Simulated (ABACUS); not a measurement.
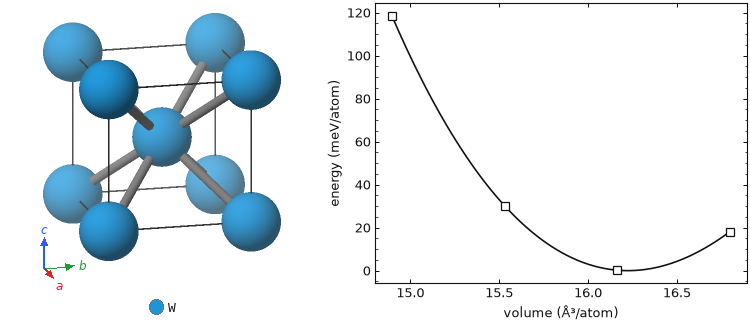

The picture above shows the energy against volume for W, space group Im-3m (No. 229). The conventional cell is drawn beside the plot.

Structure:
```
W
1.0
    -1.58234    1.58234    1.58234
     1.58234   -1.58234    1.58234
     1.58234    1.58234   -1.58234
W
1
Direct
  0.00000 0.00000 0.00000
```

Computed with ABACUS 3.10.1: DFT in plane waves or numerical atomic orbitals with pseudopotentials, no spin polarisation; energies at scaled volumes of the given cell, shape and fractions fixed, counted from the fit's minimum, third-order Birch-Murnaghan fit. Level: PBE.

- k mesh: 11×11×11
- occupations: Fermi–Dirac
- smearing width: 0.05 eV
- potentials: PseudoDojo NC SR 0.5 PBE standard
- wave cutoff: 1361 eV
- density cutoff: 5442 eV
- program settings: basis DZP

From this curve and the settings, what does the calculation give for the pressure at the same points?

The pressure falls from 30.77 GPa at volume 14.90 Å³/atom to −9.84 GPa at 16.80 Å³/atom, and changes sign near 16.23 Å³/atom.

```csv
volume (Å³/atom),pressure (GPa)
14.90,30.77
15.53,14.44
16.16,1.14
16.80,-9.84
```

Keep in mind: home made orbitals.

Run times: 4 of the runs behind this (PBE equation of state) needed 3.8 to 5.9 s of wall time each, on 4 MPI ranks of AMD EPYC 7R13 (Zen 3). The hosts were shared with other jobs, which can slow a run.
